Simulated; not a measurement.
# C₂H₄AlNO: one molecule under many settings, part 2 of 2

Gaussian basis; the settings change from run to run. The steps go on from the part before.

### 8 wB97X-V/def2-TZVPP

File in.yaml:

```yaml
crystal:
  periodic: [false, false, false]
  atoms:
    - {symbol: N, position_ang: [0.884534, 2.023223, 0.113432]}
    - {symbol: C, position_ang: [0.635908, 0.831002, -0.102054]}
    - {symbol: O, position_ang: [0.589396, -0.348458, 0.656578]}
    - {symbol: C, position_ang: [0.309432, -0.228854, -0.983231]}
    - {symbol: Al, position_ang: [-1.132274, -1.073309, 0.078681]}
    - {symbol: H, position_ang: [1.077842, 2.208940, 1.094878]}
    - {symbol: H, position_ang: [1.136939, -0.662256, -1.541805]}
    - {symbol: H, position_ang: [-1.093355, -2.650827, 0.121614]}
    - {symbol: H, position_ang: [-2.319920, -0.145760, 0.544807]}
basis:
  gaussian: {orbitals: def2-TZVPP}
hamiltonian: {xc: {name: wB97X-V}}
output: {forces: true}
```

Command:

```
$ dft run in.yaml --threads 2 --pin off --events-out ev --progress --plain --max-ram 4352MiB
```

The log of the run (excerpt; [...] marks lines left out):

```text
Functional definition: wB97X-V
  name "wB97X-V"
  cite "Mardirossian & Head-Gordon, Phys. Chem. Chem. Phys. 16, 9904 (2014) doi:10.1039/C3CP54374A"
  cite "Becke, J. Chem. Phys. 107, 8554 (1997) doi:10.1063/1.475007"
  cite "Vydrov & Van Voorhis, J. Chem. Phys. 133, 244103 (2010) doi:10.1063/1.3521275"
[...]
      + integral(e_c_pw_opposite_spin*poly(b97_u_opposite, cos0, cos1)) + vv10(b, c)
1190 factors; their error is unknown
282 factors; integrals over basis functions are off by at most 1.2e-5 eV
[...]
mean field -12270.44875839 eV, -450.9306746619 hartree, gradient 6.5e-5 eV, S^2 0.000000; 0 other end points of the search recorded, 0 dependent functions left out
[...]
reference -12270.44875623 eV, -450.9306745824 hartree; 22, 22 occupied and 200, 200 virtual orbitals, 1190 factors
Total energy: -12270.44875623 eV, -450.9306745824 hartree
Atom 0 at     0.884534     2.023223     0.113432 Å, force     0.042324     0.191155     0.039431 eV/Å
Atom 1 at     0.635908     0.831002    -0.102054 Å, force     0.039855     0.100074     0.057485 eV/Å
Atom 2 at     0.589396    -0.348458     0.656578 Å, force    -0.010293    -0.027926    -0.015816 eV/Å
Atom 3 at     0.309432    -0.228854    -0.983231 Å, force    -0.025533    -0.232823    -0.129994 eV/Å
Atom 4 at    -1.132274    -1.073309     0.078681 Å, force    -0.062613    -0.057960     0.046300 eV/Å
Atom 5 at     1.077842     2.208940     1.094878 Å, force     0.003284    -0.018860     0.013211 eV/Å
Atom 6 at     1.136939    -0.662256    -1.541805 Å, force    -0.002611     0.026004     0.008922 eV/Å
Atom 7 at    -1.093355    -2.650827     0.121614 Å, force    -0.012571     0.050285    -0.002921 eV/Å
Atom 8 at    -2.319920    -0.145760     0.544807 Å, force     0.028159    -0.029949    -0.016618 eV/Å
Dipole moment:     0.171901    -0.139463    -0.029011 e Å
```

It took 14 s on 2 threads of Arm Neoverse V1, shared host; peak memory 0.68 GiB.

Largest force 0.268 eV/Å, dipole 1.07 D.

### 9 B3LYP5/def2-SVPD

Set apart from the defaults: atoms shaken by 0.03 Å.

File in.yaml:

```yaml
crystal:
  periodic: [false, false, false]
  atoms:
    - {symbol: N, position_ang: [0.836226, 2.067864, 0.158584]}
    - {symbol: C, position_ang: [0.692269, 0.823628, -0.061214]}
    - {symbol: O, position_ang: [0.580146, -0.365481, 0.680860]}
    - {symbol: C, position_ang: [0.289343, -0.212264, -0.953516]}
    - {symbol: Al, position_ang: [-1.151762, -1.091419, 0.068811]}
    - {symbol: H, position_ang: [1.115497, 2.197375, 1.099244]}
    - {symbol: H, position_ang: [1.154444, -0.686039, -1.560422]}
    - {symbol: H, position_ang: [-1.109329, -2.660093, 0.134086]}
    - {symbol: H, position_ang: [-2.262896, -0.168457, 0.575305]}
basis:
  gaussian: {orbitals: def2-SVPD}
hamiltonian: {xc: {name: B3LYP5}}
output: {forces: true}
```

The command is unchanged.

The log of the run (excerpt; [...] marks lines left out):

```text
Functional definition: B3LYP5
  name "B3LYP5"
  cite "Stephens, Devlin, Chabalowski & Frisch, J. Phys. Chem. 98, 11623 (1994) doi:10.1021/j100096a001"
  cite "Becke, Phys. Rev. A 38, 3098 (1988) doi:10.1103/PhysRevA.38.3098"
  cite "Lee, Yang & Parr, Phys. Rev. B 37, 785 (1988) doi:10.1103/PhysRevB.37.785"
  cite "Vosko, Wilk & Nusair, Can. J. Phys. 58, 1200 (1980) doi:10.1139/p80-159"
[...]
1192 factors; their error is unknown
[...]
mean field -12260.76440954 eV, -450.5747814061 hartree, gradient 2.3e-5 eV, S^2 0.000000; 0 other end points of the search recorded, 0 dependent functions left out
[...]
reference -12260.76470133 eV, -450.5747921290 hartree; 22, 22 occupied and 117, 117 virtual orbitals, 1192 factors
Total energy: -12260.76470133 eV, -450.5747921290 hartree
Atom 0 at     0.836226     2.067864     0.158584 Å, force     0.149957    -2.292921    -1.485401 eV/Å
Atom 1 at     0.692269     0.823628    -0.061214 Å, force    -1.087722     1.609142    -0.079954 eV/Å
Atom 2 at     0.580146    -0.365481     0.680860 Å, force     0.784580     0.202002     0.407060 eV/Å
Atom 3 at     0.289343    -0.212264    -0.953516 Å, force     1.676790    -0.662444    -1.476282 eV/Å
Atom 4 at    -1.151762    -1.091419     0.068811 Å, force     0.079762    -0.333752     0.025081 eV/Å
Atom 5 at     1.115497     2.197375     1.099244 Å, force     0.237617     0.572104     1.617671 eV/Å
Atom 6 at     1.154444    -0.686039    -1.560422 Å, force    -1.276424     0.638625     0.877195 eV/Å
Atom 7 at    -1.109329    -2.660093     0.134086 Å, force    -0.000619    -0.085154    -0.070029 eV/Å
Atom 8 at    -2.262896    -0.168457     0.575305 Å, force    -0.563943     0.352397     0.184659 eV/Å
Dipole moment:     0.149359    -0.194841    -0.067294 e Å
```

Run time: 3.6 s. Hardware: 2 threads of Arm Neoverse V1, shared host.

Largest force 2.736 eV/Å, dipole 1.22 D.

### 10 wB97M-V/cc-pVTZ

Options: charge +1, multiplicity 2, atoms shaken by 0.08 Å, a grid of angular degree 47, high accuracy, the search for lower states set to full.

File in.yaml:

```yaml
crystal:
  periodic: [false, false, false]
  atoms:
    - {symbol: N, position_ang: [0.888566, 2.112163, 0.117002]}
    - {symbol: C, position_ang: [0.615153, 0.948767, -0.030048]}
    - {symbol: O, position_ang: [0.645281, -0.445862, 0.614748]}
    - {symbol: C, position_ang: [0.173980, -0.305566, -0.911215]}
    - {symbol: Al, position_ang: [-1.063932, -1.126525, 0.052776]}
    - {symbol: H, position_ang: [0.927806, 2.268727, 1.022480]}
    - {symbol: H, position_ang: [1.124358, -0.686010, -1.667386]}
    - {symbol: H, position_ang: [-1.141962, -2.747619, 0.149440]}
    - {symbol: H, position_ang: [-2.402967, -0.042002, 0.560335]}
basis:
  gaussian: {orbitals: cc-pVTZ, final_grid: {core_spheres: 20, valence_spheres: 16, degree: 47}}
total_charge: 1
magnetization: {spin_polarized: true, initial_magnetization: 1}
hamiltonian: {xc: {name: wB97M-V}}
accuracy: high
scf: {lower_state_search: full}
output: {forces: true}
```

Launched as before.

The log of the run:

```text
Functional definition: wB97M-V
  name "wB97M-V"
  cite "Mardirossian & Head-Gordon, J. Chem. Phys. 144, 214110 (2016) doi:10.1063/1.4952647"
  cite "Becke, J. Chem. Phys. 107, 8554 (1997) doi:10.1063/1.475007"
  cite "Vydrov & Van Voorhis, J. Chem. Phys. 133, 244103 (2010) doi:10.1063/1.3521275"
  # Of w^i u^j: cxij and so on, Table III.
  parameter omega = 0.3/bohr
  parameter cx = 0.15
  parameter cx01 = 1.007
  parameter cx10 = 0.259
  parameter css00 = 0.443
  parameter css04 = -1.437
  parameter css10 = -4.535
  parameter css20 = -3.390
  parameter css43 = 4.278
  parameter cos00 = 1.000
  parameter cos10 = 1.358
  parameter cos20 = 2.924
  parameter cos21 = -8.812
  parameter cos60 = -1.390
  parameter cos61 = 9.142
  parameter b = 6.0
  parameter c = 0.01
  gx(w, u) = 1 - cx + cx01*u + cx10*w
  gss(w, u) = css00 + css04*u^4 + css10*w + css20*w^2 + css43*w^4*u^3
  gos(w, u) = cos00 + cos10*w + (cos20 + cos21*u)*w^2 + (cos60 + cos61*u)*w^6
  exchange = spin_sum(e_x_unif_sr(omega)*gx(b97_w, b97_u_x)) + cx*exact_x_sr(omega) + exact_x_lr(omega)
  correlation = spin_sum(e_c_pw_mod_same_spin*gss(b97_w, b97_u_same))
      + integral(e_c_pw_mod_opposite_spin*gos(b97_w_opposite, b97_u_opposite)) + vv10(b, c)
3754 factors; integrals over basis functions are off by at most 3.7e-9 eV
480 factors; integrals over basis functions are off by at most 2.5e-9 eV
mean field evaluation 1: about -12246.8158 eV, gradient 5.4e1 eV
mean field evaluation 2: about -12246.9671 eV, gradient 5.3e1 eV
mean field evaluation 4: about -12257.1636 eV, gradient 1.5e1 eV
mean field evaluation 8: about -12258.2454 eV, gradient 1.0e0 eV
mean field evaluation 16: about -12258.2750 eV, gradient 7.0e-2 eV
mean field evaluation 32: about -12258.2757 eV, gradient 7.1e-4 eV
mean field evaluation 64: about -12258.0441 eV, gradient 1.0e0 eV
mean field evaluation 96: about -12258.2486 eV, gradient 7.8e-1 eV
mean field evaluation 128: about -12258.2757 eV, gradient 7.0e-5 eV
mean field evaluation 160: about -12257.2458 eV, gradient 1.0e0 eV
mean field -12258.27568648 eV, -450.4833225203 hartree, gradient 8.1e-8 eV, S^2 0.764099; 8 other end points of the search recorded, 0 dependent functions left out
the calculation of the forces begins
reference -12258.27569186 eV, -450.4833227182 hartree; 22, 21 occupied and 188, 189 virtual orbitals, 3754 factors
Total energy: -12258.27569186 eV, -450.4833227182 hartree
Atom 0 at     0.888566     2.112163     0.117002 Å, force    -1.029758    -0.905863    -4.265958 eV/Å
Atom 1 at     0.615153     0.948767    -0.030048 Å, force    -1.325870    -5.964805    -3.781720 eV/Å
Atom 2 at     0.645281    -0.445862     0.614748 Å, force    -0.626094     1.479162     0.834692 eV/Å
Atom 3 at     0.173980    -0.305566    -0.911215 Å, force     6.565966     4.213120    -2.605787 eV/Å
Atom 4 at    -1.063932    -1.126525     0.052776 Å, force    -1.126641    -2.367949     1.540721 eV/Å
Atom 5 at     0.927806     2.268727     1.022480 Å, force     1.262374     2.044894     5.968679 eV/Å
Atom 6 at     1.124358    -0.686010    -1.667386 Å, force    -3.090205     1.044370     2.002884 eV/Å
Atom 7 at    -1.141962    -2.747619     0.149440 Å, force    -0.471859     0.547384     0.312412 eV/Å
Atom 8 at    -2.402967    -0.042002     0.560335 Å, force    -0.157915    -0.090313    -0.005923 eV/Å
Dipole moment:    -0.861588    -0.452429     0.138370 e Å
```

Run time: 4.4 min. Hardware: 2 threads of Arm Neoverse V1, shared host; peak memory 1.7 GiB.

Largest force 8.225 eV/Å, ⟨S²⟩ 0.764.

### 11 All runs side by side

```
               level  charge  multiplicity               geometry  functions  energy (eV)     time
    B3LYP/def2-mTZVP       0             1  relaxed, point charge        115   -12273.682      2 s
    wPBEh/cc-pVTZ-DK       0             1                 shaken        210   -12279.046     19 s
    PBEsol/def2-SVPD       0             1                 shaken        139   -12215.570    2.6 s
   B3LYP5/def2-TZVPD       0             1                relaxed        230   -12283.194     13 s
revPBE0/x2c-TZVPPall       0             1                relaxed        222   -12284.220      6 s
     PBE0/def2-mTZVP       1             2                 shaken        115   -12252.460     14 s
  wB97X-V/def2-TZVPP       0             1                relaxed        222   -12270.449     14 s
    B3LYP5/def2-SVPD       0             1                 shaken        139   -12260.765    3.6 s
     wB97M-V/cc-pVTZ       1             2                 shaken        210   -12258.276  4.4 min
```

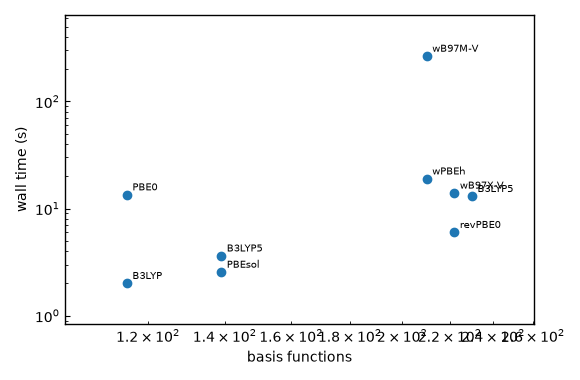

Wall time against the number of basis functions (shared host).

### 12 Results

This closing draws on all 2 parts.

| quantity | value |
| --- | --- |
| runs | 9 |
| quickest | B3LYP/def2-mTZVP, 2 s |
| slowest | wB97M-V/cc-pVTZ, 4.4 min |
| spread of total energies, same state and geometry | 13.8 eV |
| dipole, same state and geometry | 1.04 to 1.07 D |

**Reading.** Run time spans a factor of 132, from B3LYP/def2-mTZVP to wB97M-V/cc-pVTZ. The jobs differ in tasks and options as well as level. The totals spread over 14 eV; they can't be compared across methods or bases. Some of these runs are scalar-relativistic and others not, which shifts the totals of all-electron atoms past neon by eV; core potentials, where a basis has them, take the core out of the total altogether. At the PBE0-D4/def2-TZVP geometry and in the same state, runs without warnings or point charges leave forces up to 0.59 eV/Å (B3LYP5/def2-TZVPD), against 17.4 eV/Å where the atoms were moved. At that geometry and state the dipole changes by 3 % between the lowest and highest value.
